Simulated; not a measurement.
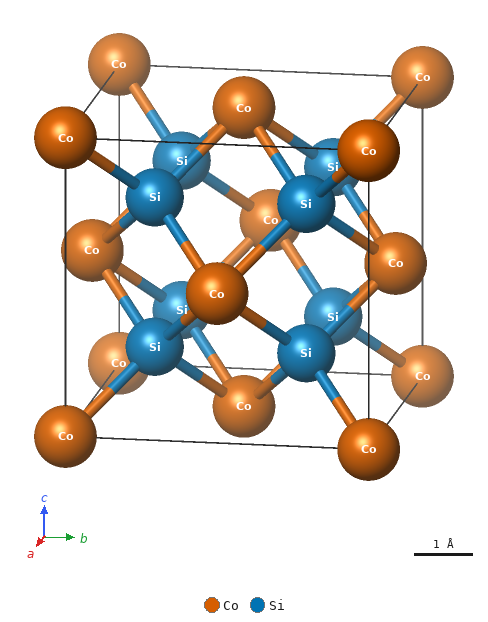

Fig. 1: The input geometry (ball-and-stick view of the cell 4 times as large as that of the calculation, set on its symmetry axes, seen slightly off an axis).

# CoSi$_{2}$: single-point calculation

System: CoSi$_{2}$ (3 atoms in the cell).
Method: DFT, PBE, plane waves, PAW, no spin polarisation.

The structure derives from an entry of the Crystallography Open Database.

**The input**
```yaml
crystal:
  lattice:
    - [0.0, 2.6906341757, 2.6906341757]
    - [2.6906341757, 0.0, 2.6906341757]
    - [2.6906341757, 2.6906341757, 0.0]
  atoms:
    - { symbol: Co, position: [0.0, 0.0, 0.0] }
    - { symbol: Si, position: [0.25, 0.25, 0.25] }
    - { symbol: Si, position: [0.75, 0.75, 0.75] }
basis:
  ecutwfc: 240.0
kpoints:
  mp_grid: { grid: [14, 14, 14] }
  band_path:
    path:
      - [[0.0, 0.0, 0.0], [0.5, 0.0, 0.5], [0.625, 0.25, 0.625]]
      - [[0.375, 0.375, 0.75], [0.0, 0.0, 0.0], [0.5, 0.5, 0.5], [0.5, 0.25, 0.75], [0.5, 0.0, 0.5]]
    npoints: 14
hamiltonian:
  xc: pbe
scf:
  occupations: { method: fermi_dirac, width: 0.15 }
  n_extra_bands: 7
output:
  forces: true
  stress: true
  eigenvalues: true
  populations: true
  dos: { projected: true, de: 0.02, nscf_kmesh: { grid: [21, 21, 21] } }
  bader: true
```

Run on 1 thread of AMD EPYC (Zen 3), 176 GiB of memory available, shared host.

Command:
```bash
dft run input.yaml --threads 1 --pin off --max-ram 2560MiB --backend cpu --events-out ev --progress --plain --runs-dir out
```

**Output**
```
Warning: basis.ecutwfc = 240 eV is below the records' recommended 420 eV, and the density's cutoff is lower with it unless basis.ecutrho_ratio is high enough to keep the records' density cutoff: compare with a run at a higher cutoff
scf.n_extra_bands = 7 over 13 filled bands (N_el = 25.0): the run solves 20 bands
Engine: dft, x86_64-unknown-linux-gnu
Pseudopotentials: kind: paw
Pseudopotential: Co, paw, valence charge 17, recommended cutoff 420 eV (normal), Co.paw
Pseudopotential: Si, paw, valence charge 4, recommended cutoff 420 eV (normal), Si.paw
Functional definition: PBE
  parameter kappa = 0.804
  parameter beta = 0.06672455060314922
  exchange = pbe_x(kappa = kappa, mu = beta*pi^2/3)
  correlation = pbe_c(beta = beta)
Crystal: 3 atoms, lattice volume = 38.958 Å³
Basis set: ecut = 240 eV, 331 PW (Γ), exchange–correlation on 40×40×40 points (8 copies of the dense FFT grid, shifted against one another)
Bands: 20, of which v1, the nominal top of the filled ones, is band 13 counted from 1 (12 counted from 0)
Symmetry: 48 space group operations
Space group: Fm-3m (ITA 225), of the structure as read, at distance tolerance 3.4e-5 Å
k-points: 104 of 2744
Non-local potential: Co, projectors of the file, l = 0: 3, l = 1: 2, l = 2: 3, l = 3: 1
Non-local potential: Si, projectors of the file, l = 0: 2, l = 1: 2, l = 2: 2
PAW form: soft (Blöchl's): semilocal exchange-correlation on the pseudo side does not see the compensation charge
PAW one-centre angular grid: Co, 590 points (default); XC on 64 Gauss nodes
PAW one-centre angular grid: Si, 110 points (default); XC on 64 Gauss nodes
Initial density: superposition of atomic densities (neutral atoms: chi_scale 0, normalization atom), corrected by the library's trained network
Initial wavefunctions: pseudopotential atomic-orbital guess
Functional: x = pbe(κ = 0.804, μ = 0.2195149727645171), c = pbe(β = 0.06672455060314922)
SCF iter   1: F=—  HF=-6393.802147 eV  |F-HF|=—  |Δ(HF+E_count)|=         —  Δρ=9.53e-2  dr2=1.53e0  ethr=1.77e-3  ⟨swp⟩=5.0  Hψ=10044  notcnv=0
preconditioner: auto → Kerker (q_TF=auto, 2.534 Å⁻¹)  [metal: Δε(μ)=0.043 eV  Ē_g=9.965 eV  σ=0.150 eV  W_gap=0.07  n_scr=14 (ndim 8)  ℏωp=24.5 eV  f_vac=0.004  D(μ)=1.21/eV (n_scr^D=14)]
SCF iter   2: F=—  HF=-6393.355707 eV  |F-HF|=—  |Δ(HF+E_count)|=   4.46e-1  Δρ=1.85e-2  dr2=2.98e-2  ethr=1.77e-3  ⟨swp⟩=2.0  Hψ=4871  notcnv=0  defer=74
SCF iter   3: F=—  HF=-6393.285895 eV  |F-HF|=—  |Δ(HF+E_count)|=   6.98e-2  Δρ=1.37e-2  dr2=6.38e-2  ethr=1.19e-4  ⟨swp⟩=2.0  Hψ=3625  notcnv=0  defer=75
SCF iter   4: F=—  HF=-6393.275711 eV  |F-HF|=—  |Δ(HF+E_count)|=   1.02e-2  Δρ=1.30e-3  dr2=2.74e-4  ethr=1.19e-4  ⟨swp⟩=1.1  Hψ=2017  notcnv=0  defer=74
SCF iter   5: F=—  HF=-6393.275705 eV  |F-HF|=—  |Δ(HF+E_count)|=   5.75e-6  Δρ=3.30e-4  dr2=3.24e-5  ethr=1.09e-6  ⟨swp⟩=2.3  Hψ=2742  notcnv=0  defer=75
SCF iter   6: F=—  HF=-6393.276121 eV  |F-HF|=—  |Δ(HF+E_count)|=   4.16e-4  Δρ=1.16e-4  dr2=5.84e-6  ethr=1.30e-7  ⟨swp⟩=2.0  Hψ=2274  notcnv=0  defer=77
SCF iter   7: F=—  HF=-6393.276122 eV  |F-HF|=—  |Δ(HF+E_count)|=   1.04e-6  Δρ=1.94e-5  dr2=2.39e-7  ethr=2.34e-8  ⟨swp⟩=2.0  Hψ=2133  notcnv=0  defer=77
SCF iter   8: F=-6393.276122 eV  HF=-6393.276122 eV  |F-HF|=1.66e-8  |Δ(HF+E_count)|=   1.20e-7  Δρ=8.19e-6  dr2=2.19e-8  ethr=4.00e-10  ⟨swp⟩=7.2  Hψ=8747  notcnv=0
SCF 1 converged in 8 iterations: F = -6393.276122 eV  dr2 = 2.19e-8
  greatest PAW one-centre occupation: 1.013 electrons in one spin orbital (limit 2), on the Co atom at site 0 (counted from 0), in its partial waves of l = 1
```

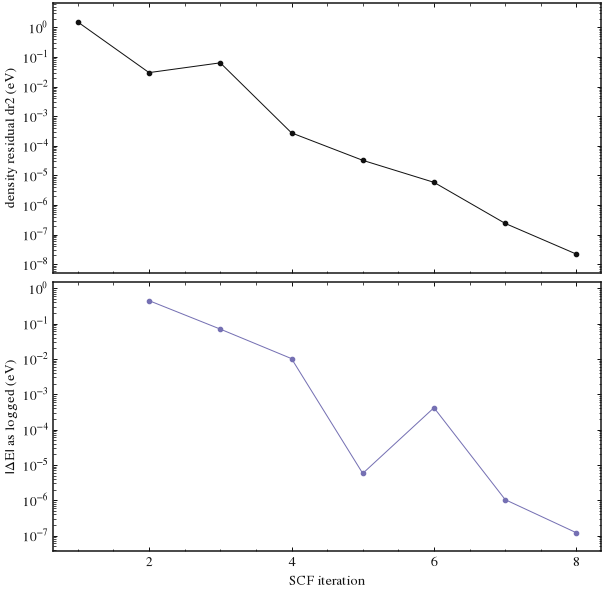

Fig. 2: Convergence of the self-consistent field: density residual dr2 and size of the energy change against the SCF iteration. The residual comes down, with one marked jump up, by a factor of about 2, at step 3.

```
NSCF: frozen V_eff on 86 k-points
NSCF: frozen V_eff on 286 k-points
SCF converged after 8 iterations
Free energy (F): -6393.276122 eV
Harris-Foulkes:  -6393.276122 eV  (|F-HF|=1.66e-8)
Internal energy: -6393.191399 eV  (E = F + TS)
E sigma→0 (E₀):  -6393.233761 eV
Entropy (-TS):   -0.084723 eV (-28.241 meV/atom)
Fermi energy:    12.580754 eV
--- Per-component energies (eV) ---
  E_band       = -296.597409
  E_kinetic    = 554.965241
  E_local      = -4148.217952  (includes V_loc(G=0)·N_el)
  E_nonlocal   = 544.564056
  E_hartree    = 1816.887369
  E_xc         = -272.399572
  E_vxc        = -302.994144  (∫ρ·V_xc dr)
  E_paw        = -2581.378395  (= ΣΔE_a)
  E_vpaw       = -578.665792  (= ΣTr[D̂ρ^β])
  E_aug_tail   = -0.012422  (compensation charges beyond the density's cutoff)
  E_ewald      = -2307.599723
  E_smearing   = -0.084723  (= −TS)
  E_closure    = -0.000000  (closes the sum)
  Σ components = -6393.276122   (vs F -6393.276122, Δ=0.00e0)
--- Forces (eV/Å), atoms counted from 1 ---
  atom   1  Co    -0.00000000     0.00000000     0.00000000
  atom   2  Si     0.00000000     0.00000000    -0.00000000
  atom   3  Si    -0.00000000     0.00000000    -0.00000000
  max |Σ_I F_I| component: 4.63e-17 eV/Å
--- Stress (GPa, compression-positive) ---
       -0.005764       0.000000      -0.000000
        0.000000      -0.005764      -0.000000
       -0.000000       0.000000      -0.005764
  P = ⅓ Tr σ = -0.0058 GPa (-0.058 kbar)
--- Band table (eV; the first three rows and the last of 104) ---
  k-point 0: bands = ["-82.6865", "-46.2891", "-46.2891", "-46.2891", "-0.4280", "8.5695", "8.5695", "8.5695", "10.6070", "10.6070", "13.1371", "15.6972", "15.6972", "15.6972", "16.1348", "16.1348", "16.1348", "18.1591", "18.1591", "18.1591"]
  k-point 1: bands = ["-82.6769", "-46.2870", "-46.2870", "-46.2848", "-0.3516", "8.3725", "8.5971", "8.5971", "10.5884", "10.5884", "13.2019", "14.7072", "15.2496", "15.2496", "16.6090", "16.6090", "17.2147", "17.8737", "17.8737", "18.0144"]
  k-point 2: bands = ["-82.6415", "-46.2781", "-46.2781", "-46.2654", "-0.1219", "7.8396", "8.6764", "8.6764", "10.5728", "10.5728", "12.9163", "14.1962", "14.6678", "14.6678", "16.8562", "16.8562", "17.6629", "17.8421", "17.8421", "18.4117"]
  k-point 103: bands = ["-82.5627", "-46.2589", "-46.2490", "-46.2307", "4.2538", "4.7700", "6.3919", "7.0234", "10.1646", "10.4420", "10.5566", "11.1256", "11.8245", "15.4183", "16.6897", "17.8657", "19.7963", "21.9068", "23.1727", "24.8764"]
--- Löwdin populations: 3 sites ---
  site symbol       q [e]
     0     Co     16.8355
     1     Si      3.9443
     2     Si      3.9443
  spilling = 0.011032 (of n_electrons = 25.000000)
--- Bader charges: 3 sites ---
  site symbol  charge [e]  shift [e]
     0     Co     -0.2920     0.0026
     1     Si      0.1460     0.0013
     2     Si      0.1460     0.0013
  estimated error of the sums over rays = 9.0e-4 e
```

**File bader_charges.tsv**
```
# site	symbol	x_ang	y_ang	z_ang	partial_charge_e	electrons	volume_ang3	relative_density_drop	shared_charge_e	partial_wave_shift_e
# quadrature_error_electrons = 9.0e-4
0	Co	0.0000	0.0000	0.0000	-0.29196	27.29196	10.55	-	-0.29196	0.00257
1	Si	1.3453	1.3453	1.3453	0.14597	13.85403	14.21	-	0.14597	0.00128
2	Si	4.0360	4.0360	4.0360	0.14599	13.85401	14.21	-	0.14599	0.00128
```

**Results in brief**

- outcome: converged
- space group (tolerance 0.01 Å): Fm-3m (225)
- electrons treated: 25
- free energy: −6393.2761 eV
- Fermi energy: 12.581 eV
- gap on the k-point mesh: none (metallic)
- pressure: −0.01 GPa
- largest force (length of the vector): under 0.001 eV/Å
- wall time: 52 s
- peak memory: 0.38 GiB

These settings are looser than, or depart from, a standard set-up, so the numbers are not reference values for this system. Results for this metal are sensitive to the k-point mesh. Warnings of the run: the cutoff is below the recommended one. The run has no spin polarisation, so a magnetic state may lie lower.
